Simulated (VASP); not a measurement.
# Electron bands of BaTe, by element

BaTe (space group Fm3̄m, No. 225); a = 6.986 Å. An LDA calculation by VASP (a plane-wave cutoff of 350 eV and 8 × 8 × 8 k-points). The size of the dots shows how much of each state lies on each element, as shares of the weight projected on atoms.

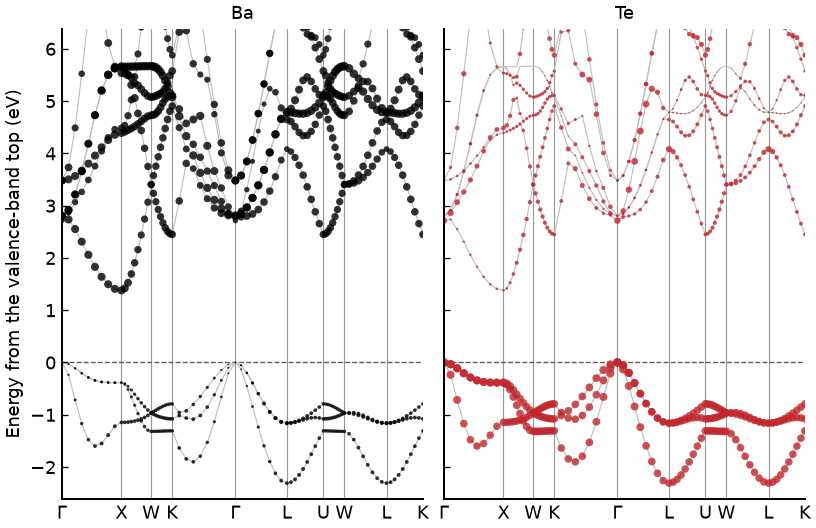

At the valence-band top, at Γ, 97 % of the weight lies on Te and 3 % on Ba. At the conduction-band bottom, at X, 91 % of the weight lies on Ba and 9 % on Te. Along this path the valence-band top lies at Γ and the conduction-band bottom at X. The gap between them is 1.38 eV and indirect; the smallest vertical gap is 1.76 eV, at X. LDA as a rule gives too small a gap, so the measured one is probably larger. Spin–orbit coupling is left out; with Te in the crystal it would split and shift some of these bands, gaps included.

Cost of the run (VASP, SCF and bands, LDA, BaTe, 2 atoms, k-mesh 8×8×8, cutoff 350 eV): 40 s of wall time on 4 MPI ranks of AMD EPYC 7R43 (Zen 3), shared host.
